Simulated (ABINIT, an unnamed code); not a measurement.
# MgTe (F-43m): one start, several treatments of the self-energy

Wanted: the gap of MgTe (F-43m) under several approximations, with cost.

Program: ABINIT 10.8.3. Level of theory: LDA and many-body steps on it, plane waves. Results are calculated unless marked as measured.

### 1. Starting point

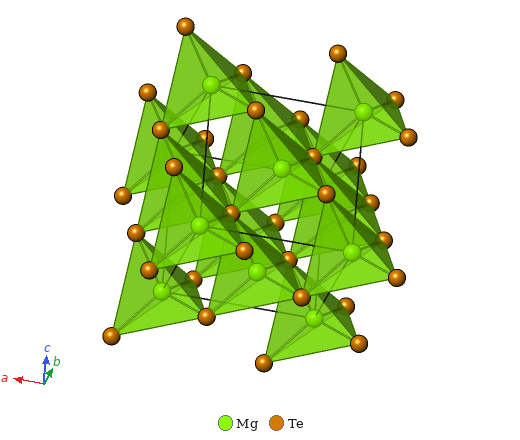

The starting structure, seen from a free direction (magnesium green, tellurium orange). This picture shows the conventional cell, with its axes. Some periodic images of atoms are drawn too.

The cell and positions are those that the Materials Project relaxed with its own functionals (PBE, PBE+U or r2SCAN), kept fixed. Spin-orbit coupling is left out unless a step names it.

### 2. Empty states on the mesh, 4×4×4 mesh, 134 bands

This step: ABINIT 10.8.3; DFT, LDA, plane waves, norm-conserving pseudopotentials.

The sums over transitions need many empty states on a uniform mesh; this step solves for them.

run.abi reads:

```
acell 3*1.0 Angstrom
rprim 
  0.000000000000 3.231998823900 3.231998823900
  3.231998823900 0.000000000000 3.231998823900
  3.231998823900 3.231998823900 0.000000000000
ntypat 2
znucl 12 52
natom 2
typat 1 2
xred 
  0.000000000000 0.000000000000 0.000000000000
  0.750000000000 0.750000000000 0.750000000000
pp_dirpath "pseudos"
pseudos "Mg.upf, Te.upf"
ecut 38
ngkpt 4 4 4
nshiftk 1
shiftk 0 0 0
kptopt 1
chksymbreak 0
iscf -2
irdden 1
istwfk *1
nband 134
nbdbuf 12
tolwfr 1e-09
nstep 60
prtvol 0
indata_prefix "in"
outdata_prefix "out"
tmpdata_prefix "tmp"
```

Started as:

```bash
> OMP_NUM_THREADS=1 mpirun -n 4 abinit run.abi > log
```

Numbers of over 12 decimals in the logs are rounded to 6 here.

The log of the run:

```text
.Version 10.8.3 of ABINIT. v10.8.2 released Aug 2026.

 Symmetries : space group F-4 3 m (#216); Bravais cF (face-center cubic)
[... echo of the input left out ...]
== DATASET  1 ==================================================================
-   mpi_nproc: 4, omp_nthreads: 1 (-1 if OMP is not activated)

--- !DatasetInfo
iteration_state: {dtset: 1, }
dimensions: {natom: 2, nkpt: 8, mband: 134, nsppol: 1, nspinor: 1, nspden: 1, mpw: 5120, }
cutoff_energies: {ecut:  38.0, pawecutdg:  -1.0, }
[...]
2.53831    2.56428    2.56428    2.56428    2.56710    2.56710    2.59867    2.59867
   2.59867    2.72553    2.79881    2.79881    2.79881    2.90212    2.90213    2.90218
   2.90262    2.90263    2.90274    2.90646    2.93622    2.93656
 prteigrs : prtvol=0 or 1, do not print more k-points.

== END DATASET(S) ==============================================================
================================================================================

 -outvars: echo values of variables after computation  --------
            nband         134
             nkpt           8
          spgroup         216
 [... the other variables as echoed above ...]

 Calculation completed.
```

The job ended after 31 s (4 MPI ranks of Arm Neoverse V2, shared host; peak memory 0.39 GiB).

This step gave:

| Property | Result |
| --- | --- |
| gap | 2.177 eV |
| k of the valence top | 0, 0, 0 |
| k of the conduction bottom | 0, 0, 0 |
| least direct gap | 2.177 eV |
| k points computed | 8 |
| lowest point of the top converged band, above the valence top | 72.6985 eV |

On this mesh the gap is 2.177 eV.

The density comes from a self-consistent run that is not shown.

### 3. Screening, 4×4×4 mesh, 57 bands, screening to 114.3 eV

The RPA dielectric matrix is built and inverted for each q.

This step: RPA screening on LDA, plane waves, norm-conserving pseudopotentials.

run.abi: that of step 2 with these lines changed.

```diff
@@ -20,10 +20,11 @@
 chksymbreak 0
-iscf -2
-irdden 1
 istwfk *1
-nband 134
-nbdbuf 12
-tolwfr 1e-09
-nstep 60
-prtvol 0
+occopt 1
+irdwfk 1
+optdriver 3
+nband 57
+ecuteps 4.2
+inclvkb 2
+awtr 1
+symchi 1
 indata_prefix "in"
```

The log of the run:

```text
.Version 10.8.3 of ABINIT. v10.8.2 released Aug 2026.

 Symmetries : space group F-4 3 m (#216); Bravais cF (face-center cubic)
[... echo of the input left out ...]
== DATASET  1 ==================================================================
-   mpi_nproc: 4, omp_nthreads: 1 (-1 if OMP is not activated)

--- !DatasetInfo
iteration_state: {dtset: 1, }
dimensions: {natom: 2, nkpt: 8, mband: 57, nsppol: 1, nspinor: 1, nspden: 1, mpw: 5120, }
cutoff_energies: {ecut:  38.0, pawecutdg:  -1.0, }
electrons: {nelect:   2.60000000E+01, charge:   0.00000000E+00, occopt:   1.00000000E+00, tsmear:   1.00000000E-02, }

 SCREENING: Calculation of the susceptibility and dielectric matrices

 Based on a program developped by R.W. Godby, V. Olevano, G. Onida, and L. Reining.
 Incorporated in ABINIT by V. Olevano, G.-M. Rignanese, and M. Torrent.
.Using double precision arithmetic ; gwpc =  8

[... cell and pseudopotentials left out ...]
--------------------------------------------------------------------------------

 ==== K-mesh for the wavefunctions ====
 Number of points in the irreducible wedge :     8
[... list of points left out ...]
 Together with 24 symmetry operations and time-reversal symmetry
 yields    64 points in the full Brillouin Zone.

 ==== Q-mesh for the screening function ====
 Number of points in the irreducible wedge :     8
[... list of points left out ...]
 Together with 24 symmetry operations and time-reversal symmetry
 yields    64 points in the full Brillouin Zone.

 setmesh: FFT mesh size selected  =    32x   32x   32
          total number of points  =        32768

 vcoul_init : cutoff-mode = AUXILIARY_FUNCTION
 q-points for optical limit:   1
     1)      0.000010    0.000020    0.000030

- screening: taking advantage of time-reversal symmetry
- Maximum band index for partially occupied states nbvw = 13
- Remaining bands to be divided among processors   nbcw = 44
- Number of bands treated by each node ~11

 Number of electrons calculated from density =   26.0000; Expected =   26.0000
 average of density, n =  0.057060
 r_s =    1.6114
 omega_plasma =   23.0421 [eV]

 calculating chi0 at frequencies [eV] :
  1    0.000000E+00    0.000000E+00
  2    0.000000E+00    2.304211E+01

--------------------------------------------------------------------------------
  q-point number  1        q = ( 0.000000, 0.000000, 0.000000) [r.l.u.]
--------------------------------------------------------------------------------
[... chi0 elements left out ...]
 For q-point:  0.000010 0.000020 0.000030
  dielectric constant =   6.7025
  dielectric constant without local fields =   7.8435

  Average fulfillment of the sum rule on Im[epsilon] for q-point    1 :     41.02  [%]
[... wings left out ...]
  q-point number  2        q = ( 0.250000, 0.000000, 0.000000) [r.l.u.]
--------------------------------------------------------------------------------
[... chi0 elements left out ...]
  Average fulfillment of the sum rule on Im[epsilon] for q-point    2 :     52.79  [%]

 [... 6 further q-points ...]
```

It took 12 s on 4 MPI ranks; peak memory 0.81 GiB.

Numbers from this step:

- ε∞ with local fields, on this mesh, along the program's q direction: 6.702
- the same without local fields: 7.843
- plasma frequency: 23.04 eV
- plane waves in the screening matrix: 169

Local fields lower ε∞ by 15 %.

### 4. G0W0, Godby-Needs plasmon pole

The self-energy is evaluated for the states that the input lists, and the levels follow from it, in one-shot runs by the linearised quasiparticle equation.

This step: G0W0 on LDA, plane waves, norm-conserving pseudopotentials.

run.abi: that of step 3 with these lines changed.

```diff
@@ -23,8 +23,15 @@
 irdwfk 1
-optdriver 3
+optdriver 4
 nband 57
+gwcalctyp 0
+ecutsigx 38
+symsigma 1
+nkptgw 1
+kptgw 
+  0.0000000000 0.0000000000 0.0000000000
+bdgw 
+  11 17
 ecuteps 4.2
-inclvkb 2
-awtr 1
-symchi 1
+irdscr 1
+ppmodel 1
 indata_prefix "in"
```

The log of the run:

```text
.Version 10.8.3 of ABINIT. v10.8.2 released Aug 2026.

 Symmetries : space group F-4 3 m (#216); Bravais cF (face-center cubic)
[... echo of the input left out ...]
== DATASET  1 ==================================================================
-   mpi_nproc: 4, omp_nthreads: 1 (-1 if OMP is not activated)

--- !DatasetInfo
iteration_state: {dtset: 1, }
dimensions: {natom: 2, nkpt: 8, mband: 57, nsppol: 1, nspinor: 1, nspden: 1, mpw: 5120, }
cutoff_energies: {ecut:  38.0, pawecutdg:  -1.0, }
electrons: {nelect:   2.60000000E+01, charge:   0.00000000E+00, occopt:   1.00000000E+00, tsmear:   1.00000000E-02, }

 SIGMA: Calculation of the GW corrections

 Based on a program developped by R.W. Godby, V. Olevano, G. Onida, and L. Reining.
 Incorporated in ABINIT by V. Olevano, G.-M. Rignanese, and M. Torrent.
.Using double precision arithmetic ; gwpc =  8

[... cell and pseudopotentials left out ...]
--------------------------------------------------------------------------------

 ==== K-mesh for the wavefunctions ====
 Number of points in the irreducible wedge :     8
[... list of points left out ...]
 Together with 24 symmetry operations and time-reversal symmetry
 yields    64 points in the full Brillouin Zone.

 ==== Q-mesh for screening function ====
 Number of points in the irreducible wedge :     8
[... list of points left out ...]
 Together with 24 symmetry operations and time-reversal symmetry
 yields    64 points in the full Brillouin Zone.

 vcoul_init : cutoff-mode = AUXILIARY_FUNCTION
 q-points for optical limit:   1
     1)      0.000010    0.000020    0.000030
 setmesh: FFT mesh size selected  =    48x   48x   48
          total number of points  =       110592

 Number of electrons calculated from density =   26.0000; Expected =   26.0000
 average of density, n =  0.057060
 r_s =    1.6114
 omega_plasma =   23.0421 [eV]

 === KS Band Gaps ===
  >>>> For spin  1
   Minimum direct gap =   2.1769 [eV], located at k-point      :   0.0000  0.0000  0.0000
   Fundamental gap    =   2.1769 [eV], Top of valence bands at :   0.0000  0.0000  0.0000
                                       Bottom of conduction at :   0.0000  0.0000  0.0000
 SIGMA fundamental parameters:
 PLASMON POLE MODEL  1
 number of plane-waves for SigmaX                 5029
 number of plane-waves for SigmaC and W            169
 number of plane-waves for wavefunctions          5029
 number of bands                                    57
 number of independent spin polarizations            1
 number of spinorial components                      1
 number of k-points in IBZ                           8
 number of q-points in IBZ                           8
 number of symmetry operations                      24
 number of k-points in BZ                           64
 number of q-points in BZ                           64
 number of frequencies for dSigma/dE                 9
 frequency step for dSigma/dE [eV]                0.25
 number of omega for Sigma on real axis              0
 max omega for Sigma on real axis  [eV]           0.00
 zcut for avoiding poles [eV]                     0.10

 EPSILON^-1 parameters (SCR file):
 dimension of the eps^-1 matrix on file            169
 dimension of the eps^-1 matrix used               169
 number of plane-waves for wavefunctions          5029
 number of bands                                    57
 number of q-points in IBZ                           8
 number of frequencies                               2
 number of real frequencies                          1
 number of imag frequencies                          1

 matrix elements of self-energy operator (all in [eV])

 Perturbative Calculation

--- !SelfEnergy_ee
iteration_state: {dtset: 1, }
kpoint     : [   0.000,    0.000,    0.000, ]
spin       : 1
KS_gap     :    2.177
QP_gap     :    3.742
Delta_QP_KS:    1.565
data: !SigmaeeData |
     Band     E0 <VxcDFT>   SigX SigC(E0)      Z dSigC/dE  Sig(E)    E-E0       E
       11   1.467 -12.024 -14.958   1.832   0.786  -0.272 -12.891  -0.866   0.601
       12   1.467 -12.024 -14.958   1.832   0.786  -0.272 -12.891  -0.866   0.601
       13   1.467 -12.024 -14.958   1.832   0.786  -0.272 -12.891  -0.866   0.601
       14   3.644  -9.878  -5.995  -3.019   0.808  -0.237  -9.180   0.699   4.343
       15   6.878  -9.214  -4.419  -3.624   0.796  -0.257  -8.283   0.931   7.809
       16   6.878  -9.214  -4.419  -3.624   0.796  -0.257  -8.283   0.931   7.809
       17   6.878  -9.214  -4.419  -3.624   0.796  -0.257  -8.283   0.931   7.809

== END DATASET(S) ==============================================================
================================================================================

 -outvars: echo values of variables after computation  --------
           etotal      0.0000000000E+00
            nband          57
             nkpt           8
          spgroup         216
 [... the other variables as echoed above ...]

 Calculation completed.
```

Wall time 3.6 s (4 MPI ranks); peak memory 0.63 GiB.

This step gave:

| Property | Result |
| --- | --- |
| G0W0 gap on the points computed | 3.742 eV |
| starting gap on the mesh | 2.177 eV |
| k of the valence top | 0, 0, 0 |
| k of the conduction bottom | 0, 0, 0 |
| Z at the valence top | 0.786 |
| Z at the conduction bottom | 0.808 |
| least direct G0W0 gap on the computed points | 3.742 eV |

The gap on the mesh goes from 2.18 eV to 3.74 eV, a correction of +1.56 eV.

### 5. G0W0, von der Linden-Horsch plasmon pole

run.abi: that of step 4 with these lines changed.

```diff
@@ -35,3 +35,3 @@
 irdscr 1
-ppmodel 1
+ppmodel 3
 indata_prefix "in"
```

The log of the run:

```text
.Version 10.8.3 of ABINIT. v10.8.2 released Aug 2026.

 Symmetries : space group F-4 3 m (#216); Bravais cF (face-center cubic)
[... echo of the input left out ...]
== DATASET  1 ==================================================================
-   mpi_nproc: 4, omp_nthreads: 1 (-1 if OMP is not activated)

--- !DatasetInfo
iteration_state: {dtset: 1, }
dimensions: {natom: 2, nkpt: 8, mband: 57, nsppol: 1, nspinor: 1, nspden: 1, mpw: 5120, }
cutoff_energies: {ecut:  38.0, pawecutdg:  -1.0, }
electrons: {nelect:   2.60000000E+01, charge:   0.00000000E+00, occopt:   1.00000000E+00, tsmear:   1.00000000E-02, }

 SIGMA: Calculation of the GW corrections

 Based on a program developped by R.W. Godby, V. Olevano, G. Onida, and L. Reining.
 Incorporated in ABINIT by V. Olevano, G.-M. Rignanese, and M. Torrent.
.Using double precision arithmetic ; gwpc =  8

[... cell and pseudopotentials left out ...]
--------------------------------------------------------------------------------

 ==== K-mesh for the wavefunctions ====
 Number of points in the irreducible wedge :     8
[... list of points left out ...]
 Together with 24 symmetry operations and time-reversal symmetry
 yields    64 points in the full Brillouin Zone.

 ==== Q-mesh for screening function ====
 Number of points in the irreducible wedge :     8
[... list of points left out ...]
 Together with 24 symmetry operations and time-reversal symmetry
 yields    64 points in the full Brillouin Zone.

 vcoul_init : cutoff-mode = AUXILIARY_FUNCTION
 q-points for optical limit:   1
     1)      0.000010    0.000020    0.000030
 setmesh: FFT mesh size selected  =    48x   48x   48
          total number of points  =       110592

 Number of electrons calculated from density =   26.0000; Expected =   26.0000
[...]
number of q-points in BZ                           64
 number of frequencies for dSigma/dE                 9
 frequency step for dSigma/dE [eV]                0.25
 number of omega for Sigma on real axis              0
 max omega for Sigma on real axis  [eV]           0.00
 zcut for avoiding poles [eV]                     0.10

 EPSILON^-1 parameters (SCR file):
 dimension of the eps^-1 matrix on file            169
 dimension of the eps^-1 matrix used               169
 number of plane-waves for wavefunctions          5029
 number of bands                                    57
 number of q-points in IBZ                           8
 number of frequencies                               2
 number of real frequencies                          1
 number of imag frequencies                          1

 matrix elements of self-energy operator (all in [eV])

 Perturbative Calculation

--- !SelfEnergy_ee
iteration_state: {dtset: 1, }
kpoint     : [   0.000,    0.000,    0.000, ]
spin       : 1
KS_gap     :    2.177
QP_gap     :    3.850
Delta_QP_KS:    1.673
data: !SigmaeeData |
     Band     E0 <VxcDFT>   SigX SigC(E0)      Z dSigC/dE  Sig(E)    E-E0       E
       11   1.467 -12.024 -14.958   1.514   0.862  -0.160 -13.248  -1.224   0.243
       12   1.467 -12.024 -14.958   1.514   0.862  -0.160 -13.248  -1.224   0.243
       13   1.467 -12.024 -14.958   1.514   0.862  -0.160 -13.248  -1.224   0.243
       14   3.644  -9.878  -5.995  -3.374   0.880  -0.137  -9.430   0.449   4.093
       15   6.878  -9.214  -4.419  -3.930   0.877  -0.140  -8.456   0.758   7.636
       16   6.878  -9.214  -4.419  -3.930   0.877  -0.140  -8.456   0.758   7.636
       17   6.878  -9.214  -4.419  -3.930   0.877  -0.140  -8.456   0.758   7.636

== END DATASET(S) ==============================================================
================================================================================

 -outvars: echo values of variables after computation  --------
           etotal      0.0000000000E+00
            nband          57
             nkpt           8
          spgroup         216
 [... the other variables as echoed above ...]

 Calculation completed.
```

It took 3.1 s on 4 MPI ranks; peak memory 0.67 GiB.

This step gave:

```yaml
g0w0_gap_on_the_points_computed: 3.85 eV
starting_gap_on_the_mesh: 2.177 eV
k_of_the_valence_top: 0, 0, 0
k_of_the_conduction_bottom: 0, 0, 0
z_at_the_valence_top: 0.862
z_at_the_conduction_bottom: 0.88
least_direct_g0w0_gap_on_the_computed_points: 3.85 eV
```

Against G0W0 in ABINIT (4×4×4 mesh, 57 bands, screening to 114.3 eV, Godby-Needs plasmon pole), the gap moves by +0.108 eV.

### 6. G0W0, Hybertsen-Louie plasmon pole

run.abi: that of step 5 with these lines changed.

```diff
@@ -35,3 +35,3 @@
 irdscr 1
-ppmodel 3
+ppmodel 2
 indata_prefix "in"
```

The log of the run:

```text
.Version 10.8.3 of ABINIT. v10.8.2 released Aug 2026.

 Symmetries : space group F-4 3 m (#216); Bravais cF (face-center cubic)
[... echo of the input left out ...]
== DATASET  1 ==================================================================
-   mpi_nproc: 4, omp_nthreads: 1 (-1 if OMP is not activated)

--- !DatasetInfo
iteration_state: {dtset: 1, }
dimensions: {natom: 2, nkpt: 8, mband: 57, nsppol: 1, nspinor: 1, nspden: 1, mpw: 5120, }
cutoff_energies: {ecut:  38.0, pawecutdg:  -1.0, }
[...]
15   6.878  -9.214  -4.419  -3.858   0.865  -0.155  -8.403   0.810   7.688
       16   6.878  -9.214  -4.419  -3.858   0.865  -0.155  -8.403   0.810   7.688
       17   6.878  -9.214  -4.419  -3.858   0.865  -0.155  -8.403   0.810   7.688

== END DATASET(S) ==============================================================
================================================================================

 -outvars: echo values of variables after computation  --------
           etotal      0.0000000000E+00
            nband          57
             nkpt           8
          spgroup         216
 [... the other variables as echoed above ...]

 Calculation completed.
```

It took 3.6 s on 4 MPI ranks; peak memory 0.62 GiB.

This step gave:

```
G0W0 gap on the points computed              : 3.786 eV
starting gap on the mesh                     : 2.177 eV
k of the valence top                         : 0, 0, 0
k of the conduction bottom                   : 0, 0, 0
least direct G0W0 gap on the computed points : 3.786 eV
```

Against G0W0 in ABINIT (4×4×4 mesh, 57 bands, screening to 114.3 eV, Godby-Needs plasmon pole), the gap moves by +0.044 eV.

### 7. One-shot COHSEX

This step: one-shot COHSEX on LDA, plane waves, norm-conserving pseudopotentials.

run.abi: that of step 6 with these lines changed.

```diff
@@ -25,3 +25,3 @@
 nband 57
-gwcalctyp 0
+gwcalctyp 7
 ecutsigx 38
@@ -35,3 +35,2 @@
 irdscr 1
-ppmodel 2
 indata_prefix "in"
```

The log of the run:

```text
.Version 10.8.3 of ABINIT. v10.8.2 released Aug 2026.

 Symmetries : space group F-4 3 m (#216); Bravais cF (face-center cubic)
[... echo of the input left out ...]
== DATASET  1 ==================================================================
-   mpi_nproc: 4, omp_nthreads: 1 (-1 if OMP is not activated)

--- !DatasetInfo
iteration_state: {dtset: 1, }
dimensions: {natom: 2, nkpt: 8, mband: 57, nsppol: 1, nspinor: 1, nspden: 1, mpw: 5120, }
cutoff_energies: {ecut:  38.0, pawecutdg:  -1.0, }
[...]
15   6.878  -9.214  -4.419  -4.902   1.000   0.000  -9.321  -0.108   6.770
       16   6.878  -9.214  -4.419  -4.902   1.000   0.000  -9.321  -0.108   6.770
       17   6.878  -9.214  -4.419  -4.902   1.000   0.000  -9.321  -0.108   6.770

== END DATASET(S) ==============================================================
================================================================================

 -outvars: echo values of variables after computation  --------
           etotal      0.0000000000E+00
            nband          57
             nkpt           8
          spgroup         216
 [... the other variables as echoed above ...]

 Calculation completed.
```

Wall time 2.6 s (4 MPI ranks); peak memory 0.21 GiB; 9.8 s of CPU time.

This step gave:

```yaml
quasiparticle_gap_on_the_points_computed: 4.384 eV
starting_gap_on_the_mesh: 2.177 eV
k_of_the_valence_top: 0, 0, 0
k_of_the_conduction_bottom: 0, 0, 0
least_direct_quasiparticle_gap_on_the_computed_points: 4.384 eV
```

Against G0W0 in ABINIT (4×4×4 mesh, 57 bands, screening to 114.3 eV, Godby-Needs plasmon pole), the gap moves by +0.642 eV.

(Part 1 of 2 ends here.)

[Paths, hosts, dates, memory and timing lines, banners, echoed tables and standing remarks are left out of the program output.]

[Logs are printed without paths, hosts, clocks, repeated set-up lines and the standing remarks that a program may print on its own settings, such as how far it seeks lower states.]

[Runs of the session that timed out or met a known fault of the program may be left out.]

[Hosts, paths, dates, database ids (printed as entryN), source tags and the programs' standing remarks are cut or masked in the printed files.]

[G0W0 gaps are taken among the corrected bands and points alone; a level outside them can change the order at an edge.]

[Where the unnamed code stands beside ABINIT at settings called matched, ABINIT's density can come from a denser mesh and the files from another edition; pairs whose starting gaps differed by over 0.03 eV were left out, so agreement reads better than it is.]
